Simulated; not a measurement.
# Run report: Si₈O₁₇, nudged elastic band (part 1 of 3)

System: Si₈O₁₇ (slab, 25 atoms in the cell).
Method: DFT PBEsol, scalar-relativistic, plane waves, PAW, PAW set soft_1, spin-polarised.

The structure derives from an entry of the Crystallography Open Database. One setting was made poor on purpose. The input holds or restrains some coordinates. It belongs to a series of runs on one base structure; here: band between the two ends. Figures and captions count atoms from 1; the log counts them from 0 in places.

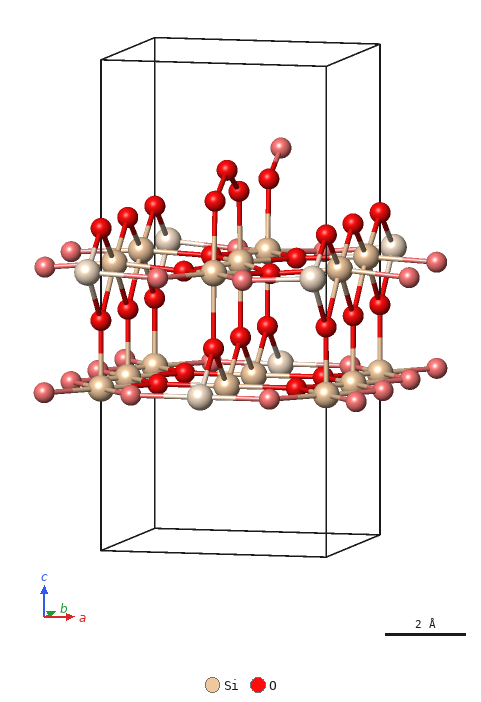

Fig. 1: The starting structure (ball-and-stick view of the cell of the calculation, with the vacuum cut short, seen slightly off an axis; neighbours outside the cell are drawn fainter). An atom can appear more than once, as a periodic image.

Results in brief

```tsv
quantity	value
outcome	converged under the restraints of the input
highest image above the start	1.002 eV
highest image above the end	1.002 eV
electrons treated	134
hardware	2 threads of Arm Neoverse V2, 24 GiB of memory available, shared host
wall time	9.3 min (CPU time 18 min)
peak memory	1.8 GiB
```

The electronic state found may not be the lowest one. Warnings of the run: a screening estimate came out negative during mixing; the PAW datasets were made with another functional; starting moments were lost or changed. A deliberately poor setting: no climbing. The k-point mesh may be coarse for a cell of this size, so the results may not be converged. Whether the highest image is a saddle point, and of what order, was not checked.

Input
```yaml
crystal:
  lattice:
    - [5.896281, 0.0, 0.0]
    - [0.0, 5.3304, 0.0]
    - [0.0, 0.0, 16.761247]
  atoms:
    - { symbol: Si, position: [0.0, 0.0, 0.0596614] }
    - { symbol: Si, position: [0.5, 0.25, 0.0596614] }
    - { symbol: O, position: [7.01e-06, -0.00167038, 0.16282375] }
    - { symbol: O, position: [0.1925, 0.25, 0.0596614] }
    - { symbol: O, position: [0.50000027, -0.00151912, 0.12520403] }
    - { symbol: O, position: [0.8075, 0.25, 0.0596614] }
    - { symbol: Si, position: [0.50002101, 0.00274031, 0.23957854] }
    - { symbol: Si, position: [1.239e-05, 0.25002521, 0.24183382] }
    - { symbol: O, position: [0.50001698, 0.02759461, 0.34801145], spin: 0.18 }
    - { symbol: O, position: [0.69172925, 0.25004831, 0.23234488] }
    - { symbol: O, position: [-4.81e-06, 0.00247619, 0.30264206] }
    - { symbol: O, position: [0.3083029, 0.25003814, 0.23234407] }
    - { symbol: Si, position: [0.0, 0.5, 0.0596614] }
    - { symbol: Si, position: [0.5, 0.75, 0.0596614] }
    - { symbol: O, position: [1.275e-05, 0.5016741, 0.16281989] }
    - { symbol: O, position: [0.1925, 0.75, 0.0596614] }
    - { symbol: O, position: [0.5000019, 0.50152934, 0.1251954] }
    - { symbol: O, position: [0.8075, 0.75, 0.0596614] }
    - { symbol: Si, position: [0.50000841, 0.49733476, 0.23959913] }
    - { symbol: Si, position: [2.99e-06, 0.75002306, 0.24426165] }
    - { symbol: O, position: [0.50000994, 0.47252494, 0.34802872], spin: 0.18 }
    - { symbol: O, position: [0.68862115, 0.75003136, 0.23890804] }
    - { symbol: O, position: [5.57e-06, 0.4975647, 0.30263882] }
    - { symbol: O, position: [0.31140256, 0.75002876, 0.23892621] }
    - { symbol: O, position: [0.50032817, 0.2500286, 0.38748211], spin: 0.27 }
magnetization:
  spin_polarized: true
basis:
  ecutwfc: 420.0
kpoints:
  mp_grid: { grid: [2, 2, 1] }
hamiltonian:
  xc: pbesol
  pseudopotentials: { kind: paw, paw: { folder: soft_1 } }
scf:
  occupations: { method: gaussian, width: 0.02 }
  lower_state_search: "off"
  max_iter: 90
neb:
  images: 2
  f_tol: 0.05
  max_iterations: 50
  order_check: false
  climbing: false
  constraints: [{ sites: [0, 1, 3, 5, 12, 13, 15, 17] }]
  final_atoms:
    - { symbol: Si, position: [0.0, 0.0, 0.0596614] }
    - { symbol: Si, position: [0.5, 0.25, 0.0596614] }
    - { symbol: O, position: [1.275e-05, 0.0016741, 0.16281989] }
    - { symbol: O, position: [0.1925, 0.25, 0.0596614] }
    - { symbol: O, position: [0.5000019, 0.00152934, 0.1251954] }
    - { symbol: O, position: [0.8075, 0.25, 0.0596614] }
    - { symbol: Si, position: [0.50000841, -0.00266524, 0.23959913] }
    - { symbol: Si, position: [2.99e-06, 0.25002306, 0.24426165] }
    - { symbol: O, position: [0.50000994, -0.02747506, 0.34802872] }
    - { symbol: O, position: [0.68862115, 0.25003136, 0.23890804] }
    - { symbol: O, position: [5.57e-06, -0.0024353, 0.30263882] }
    - { symbol: O, position: [0.31140256, 0.25002876, 0.23892621] }
    - { symbol: Si, position: [0.0, 0.5, 0.0596614] }
    - { symbol: Si, position: [0.5, 0.75, 0.0596614] }
    - { symbol: O, position: [7.01e-06, 0.49832962, 0.16282375] }
    - { symbol: O, position: [0.1925, 0.75, 0.0596614] }
    - { symbol: O, position: [0.50000027, 0.49848088, 0.12520403] }
    - { symbol: O, position: [0.8075, 0.75, 0.0596614] }
    - { symbol: Si, position: [0.50002101, 0.50274031, 0.23957854] }
    - { symbol: Si, position: [1.239e-05, 0.75002521, 0.24183382] }
    - { symbol: O, position: [0.50001698, 0.52759461, 0.34801145] }
    - { symbol: O, position: [0.69172925, 0.75004831, 0.23234488] }
    - { symbol: O, position: [-4.81e-06, 0.50247619, 0.30264206] }
    - { symbol: O, position: [0.3083029, 0.75003814, 0.23234407] }
    - { symbol: O, position: [0.50032817, 0.7500286, 0.38748211] }
```

Run as:
```bash
dft run input.yaml --threads 2 --pin off --max-ram 5120MiB --backend cpu --events-out ev --progress --plain --runs-dir out
```

The program's output
```
Warning: neb: disabling space-group detection — the band's intermediate images generally break the endpoint symmetry, so no spatial operation reduces the k-mesh or symmetrises the density, except that a semilocal band can use its path's symmetry ahead of convergence; time reversal is kept, so that k and −k are solved as one point where they differ and the mesh holds both, and exact exchange and, on two spinor components, a DFT+U term hold to it where the run has them: on two components no moment then forms, and a state that bears one, which a typed moment (crystal.atoms[].spin; refused beside efield: under a hybrid functional) reaches, can lie lower, under hf by electronvolts; crystal.symmetry.detect: false (a key that needs symmetry detection or time reversal refuses this as the deck is read) with time_reversal: false beside it drops time reversal too
Warning: [file] the record states the generating functional pbe (its physics header spells it `PBE`), which answers neither for hamiltonian.xc's functional nor for the pbesol family's — results may be inconsistent (PPs are generated against a specific XC)
Warning: [file] the record states the generating functional pbe (its physics header spells it `PBE`), which answers neither for hamiltonian.xc's functional nor for the pbesol family's — results may be inconsistent (PPs are generated against a specific XC)
Engine: dft, aarch64-unknown-linux-gnu
Pseudopotentials: kind: paw
Pseudopotential: Si, paw, valence charge 4, recommended cutoff 420 eV (normal), [file]
Pseudopotential: O, paw, valence charge 6, recommended cutoff 420 eV (normal), [file]
Functional definition: PBEsol
  exchange = pbesol_x
  correlation = pbesol_c
parallel-image band execution: 2 concurrent image workers
NEB image 0
Crystal: 25 atoms, lattice volume = 526.798 Å³
Basis set: ecut = 420 eV, 10299 PW (Γ), exchange–correlation on 80×72×240 points (8 copies of the dense FFT grid, shifted against one another)
Bands: 93, of which v1, the nominal top of the filled ones, is band 67 counted from 1 (66 counted from 0)
Symmetry: 1 space group operations
k-points: 4
Non-local potential: Si, projectors of the file, l = 0: 2, l = 1: 2, l = 2: 1
Non-local potential: O, projectors of the file, l = 0: 2, l = 1: 2, l = 2: 1
PAW form: soft (Blöchl's): semilocal exchange-correlation on the pseudo side does not see the compensation charge
PAW frozen core: Si, regenerated for the run's functional, and the local potential with it (the file was generated under x = pbe(κ = 0.804, μ = 0.2195149727645171), c = pbe(β = 0.06672455060314922))
PAW frozen core: O, regenerated for the run's functional, and the local potential with it (the file was generated under x = pbe(κ = 0.804, μ = 0.2195149727645171), c = pbe(β = 0.06672455060314922))
PAW one-centre angular grid: Si, 110 points (default); XC on 64 Gauss nodes
PAW one-centre angular grid: O, 110 points (default); XC on 64 Gauss nodes
Initial density: superposition of atomic densities (neutral atoms: chi_scale 0, normalization atom)
Starting moments: Σ|m| = 0.63 μB on 3 of 25 sites
Initial wavefunctions: pseudopotential atomic-orbital guess
Functional: x = pbesol(κ = 0.804, μ = 0.12345679012345678), c = pbesol(β = 0.046)
SCF iter   1: F=—  HF=-14532.819777 eV  |F-HF|=—  |Δ(HF+E_count)|=         —  Δρ=5.87e-2 (↑5.73e-2 ↓5.87e-2)  dr2=7.69e1  dr2_m=1.20e-1  M=0.000 μB ∫|m|=0.073 μB  β_m=0.30  ethr=3.10e-3  ⟨swp⟩=8.8  Hψ=4351  notcnv=0  defer=46
preconditioner: auto → Resta (q_TF=auto, 2.172 Å⁻¹)  ε∞=2.1  [insulator: Δε(μ)=0.355 eV  Ē_g=18.007 eV  σ=0.020 eV  W_gap=1.00  n_scr=84 (ndim 8)  ℏωp=18.7 eV  f_vac=0.528  D(μ)=0.00/eV (n_scr^D=0)  ε∞_Penn≈2.1  vacuum switching on, ρ_ref=2.4e-2 e/Å³]
spin=Collinear: Resta preconditioning applied to the charge; magnetization (m = ρ↑ − ρ↓) channel mixes plain (no charge-response kernel on spin).
SCF iter   2: F=—  HF=-14518.156131 eV  |F-HF|=—  |Δ(HF+E_count)|=    1.47e1  Δρ=3.05e-2 (↑3.05e-2 ↓2.70e-2)  dr2=3.00e1  dr2_m=6.19e-2  M=0.000 μB ∫|m|=0.056 μB  β_m=0.30  ethr=3.10e-3  ⟨swp⟩=3.5  Hψ=1799  notcnv=0  defer=172
SCF iter   3: F=—  HF=-14516.737332 eV  |F-HF|=—  |Δ(HF+E_count)|=    1.42e0  Δρ=2.52e-2 (↑2.21e-2 ↓2.52e-2)  dr2=2.27e1  dr2_m=3.28e-2  M=0.000 μB ∫|m|=0.040 μB  β_m=0.30  ethr=3.10e-3  ⟨swp⟩=4.8  Hψ=1489  notcnv=0  defer=168
SCF iter   4: F=—  HF=-14513.407927 eV  |F-HF|=—  |Δ(HF+E_count)|=    3.33e0  Δρ=1.58e-2 (↑1.58e-2 ↓1.14e-2)  dr2=2.25e0  dr2_m=1.91e-1  M=0.725 μB ∫|m|=0.732 μB  β_m=1.00  ethr=3.10e-3  ⟨swp⟩=2.9  Hψ=1316  notcnv=0  defer=166
SCF iter   5: F=—  HF=-14514.363760 eV  |F-HF|=—  |Δ(HF+E_count)|=   9.56e-1  Δρ=2.26e-2 (↑2.26e-2 ↓1.14e-2)  dr2=1.72e1  dr2_m=2.30e-1  M=0.000 μB ∫|m|=0.100 μB  β_m=0.30  ethr=1.68e-3  ⟨swp⟩=3.5  Hψ=1434  notcnv=0  defer=156
SCF iter   6: F=—  HF=-14513.274384 eV  |F-HF|=—  |Δ(HF+E_count)|=    1.09e0  Δρ=7.01e-3 (↑5.80e-3 ↓7.01e-3)  dr2=1.83e-1  dr2_m=1.65e-1  M=1.000 μB ∫|m|=1.022 μB  β_m=1.00  ethr=1.68e-3  ⟨swp⟩=3.0  Hψ=975  notcnv=0  defer=162
SCF iter   7: F=—  HF=-14513.292877 eV  |F-HF|=—  |Δ(HF+E_count)|=   1.85e-2  Δρ=1.46e-3 (↑1.33e-3 ↓1.46e-3)  dr2=5.06e-2  dr2_m=1.42e-3  M=1.000 μB ∫|m|=1.047 μB  β_m=1.00  ethr=1.37e-4  ⟨swp⟩=3.1  Hψ=1263  notcnv=0  defer=163
SCF iter   8: F=—  HF=-14513.319261 eV  |F-HF|=—  |Δ(HF+E_count)|=   2.64e-2  Δρ=8.68e-4 (↑8.68e-4 ↓8.47e-4)  dr2=2.48e-2  dr2_m=1.08e-4  M=1.000 μB ∫|m|=1.051 μB  β_m=0.30  ethr=3.78e-5  ⟨swp⟩=3.6  Hψ=1083  notcnv=0  defer=164
Mixer restart at iter 8: flushing history
spin-set hold released at iteration 8 (site moments contracting): the magnetisation degrees of freedom join the quasi-Newton model from the next iteration; the mixer history was flushed
SCF iter   9: F=—  HF=-14513.335190 eV  |F-HF|=—  |Δ(HF+E_count)|=   1.59e-2  Δρ=5.93e-4 (↑5.93e-4 ↓5.84e-4)  dr2=9.02e-3  dr2_m=1.25e-4  M=1.000 μB ∫|m|=1.053 μB  β_m=0.58  ethr=1.85e-5  ⟨swp⟩=2.8  Hψ=1040  notcnv=0  defer=164
SCF iter  10: F=—  HF=-14513.355053 eV  |F-HF|=—  |Δ(HF+E_count)|=   1.99e-2  Δρ=6.17e-4 (↑5.52e-4 ↓6.17e-4)  dr2=5.80e-3  dr2_m=1.04e-4  M=1.000 μB ∫|m|=1.057 μB  β_m=0.50  ethr=6.73e-6  ⟨swp⟩=3.0  Hψ=1387  notcnv=0  defer=164
SCF iter  11: F=—  HF=-14513.354660 eV  |F-HF|=—  |Δ(HF+E_count)|=   3.92e-4  Δρ=1.78e-4 (↑1.25e-4 ↓1.78e-4)  dr2=1.96e-4  dr2_m=6.36e-5  M=1.000 μB ∫|m|=1.057 μB  β_m=0.53  ethr=4.33e-6  ⟨swp⟩=2.6  Hψ=1190  notcnv=0  defer=164
SCF iter  12: F=—  HF=-14513.354707 eV  |F-HF|=—  |Δ(HF+E_count)|=   4.73e-5  Δρ=6.03e-5 (↑5.64e-5 ↓6.03e-5)  dr2=1.35e-5  dr2_m=1.25e-5  M=1.000 μB ∫|m|=1.058 μB  β_m=0.60  ethr=1.47e-7  ⟨swp⟩=2.5  Hψ=1110  notcnv=0  defer=164
SCF iter  13: F=—  HF=-14513.355198 eV  |F-HF|=—  |Δ(HF+E_count)|=   4.91e-4  Δρ=2.58e-5 (↑2.28e-5 ↓2.58e-5)  dr2=3.71e-6  dr2_m=1.74e-6  M=1.000 μB ∫|m|=1.058 μB  β_m=0.62  ethr=1.01e-8  ⟨swp⟩=3.0  Hψ=1301  notcnv=0  defer=164
SCF iter  14: F=—  HF=-14513.355199 eV  |F-HF|=—  |Δ(HF+E_count)|=   7.96e-7  Δρ=7.15e-6 (↑7.15e-6 ↓6.19e-6)  dr2=3.59e-7  dr2_m=1.00e-7  M=1.000 μB ∫|m|=1.058 μB  β_m=0.60  ethr=2.77e-9  ⟨swp⟩=2.1  Hψ=1121  notcnv=0  defer=164
iter 15 did not close the SCF: its close was put off for a magnetic moment that had not settled (scf_convergence_deferred on its scf_iter line)
SCF iter  15: F=-14513.355199 eV  HF=-14513.355199 eV  |F-HF|=1.59e-8  |Δ(HF+E_count)|=   2.83e-8  Δρ=2.46e-6 (↑1.85e-6 ↓2.46e-6)  dr2=3.29e-8  dr2_m=1.35e-8  M=1.000 μB ∫|m|=1.058 μB  β_m=0.65  ethr=7.46e-11  ⟨swp⟩=5.0  Hψ=2732  notcnv=0
iter 16 did not close the SCF: its close was put off for a magnetic moment that had not settled (scf_convergence_deferred on its scf_iter line)
SCF iter  16: F=-14513.355199 eV  HF=-14513.355199 eV  |F-HF|=5.86e-8  |Δ(HF+E_count)|=   1.54e-8  Δρ=2.61e-6 (↑1.36e-6 ↓2.61e-6)  dr2=6.74e-8  dr2_m=5.38e-9  M=1.000 μB ∫|m|=1.059 μB  β_m=0.52  ethr=2.46e-11  ⟨swp⟩=2.6  Hψ=2436  notcnv=0
SCF iter  17: F=-14513.355199 eV  HF=-14513.355199 eV  |F-HF|=3.89e-10  |Δ(HF+E_count)|=   9.68e-9  Δρ=6.91e-7 (↑5.16e-7 ↓6.91e-7)  dr2=1.52e-9  dr2_m=1.38e-9  M=1.000 μB ∫|m|=1.059 μB  ethr=2.46e-11  ⟨swp⟩=2.2  Hψ=2294  notcnv=0
SCF 1 converged in 17 iterations: F = -14513.355199 eV  dr2 = 1.52e-9
  greatest PAW one-centre occupation: 0.880 electrons in one spin orbital (limit 2), on the O atom at site 24 (counted from 0), in its partial waves of l = 0
NSCF: frozen V_eff on 4 k-points
NEB image 3
SCF iter   1: F=—  HF=-14532.815762 eV  |F-HF|=—  |Δ(HF+E_count)|=         —  Δρ=5.87e-2 (↑5.74e-2 ↓5.87e-2)  dr2=7.70e1  dr2_m=1.20e-1  M=0.000 μB ∫|m|=0.073 μB  β_m=0.30  ethr=3.10e-3  ⟨swp⟩=8.6  Hψ=4280  notcnv=0  defer=50
preconditioner: auto → Resta (q_TF=auto, 2.172 Å⁻¹)  ε∞=2.1  [insulator: Δε(μ)=0.355 eV  Ē_g=18.006 eV  σ=0.020 eV  W_gap=1.00  n_scr=84 (ndim 8)  ℏωp=18.7 eV  f_vac=0.528  D(μ)=0.00/eV (n_scr^D=0)  ε∞_Penn≈2.1  vacuum switching on, ρ_ref=2.4e-2 e/Å³]
spin=Collinear: Resta preconditioning applied to the charge; magnetization (m = ρ↑ − ρ↓) channel mixes plain (no charge-response kernel on spin).
SCF iter   2: F=—  HF=-14518.153043 eV  |F-HF|=—  |Δ(HF+E_count)|=    1.47e1  Δρ=3.05e-2 (↑3.05e-2 ↓2.70e-2)  dr2=3.00e1  dr2_m=6.19e-2  M=0.000 μB ∫|m|=0.056 μB  β_m=0.30  ethr=3.10e-3  ⟨swp⟩=3.5  Hψ=1797  notcnv=0  defer=172
[...]
Mixer restart at iter 8: flushing history
spin-set hold released at iteration 8 (site moments contracting): the magnetisation degrees of freedom join the quasi-Newton model from the next iteration; the mixer history was flushed
NSCF: frozen V_eff on 4 k-points
NEB end point (image 0): max|allowed force component| = 7.782e-3 eV/Å (the criterion of neb.relax_end_points is 1.000e-2)
NEB end point (image 3): max|allowed force component| = 7.783e-3 eV/Å (the criterion of neb.relax_end_points is 1.000e-2)
```
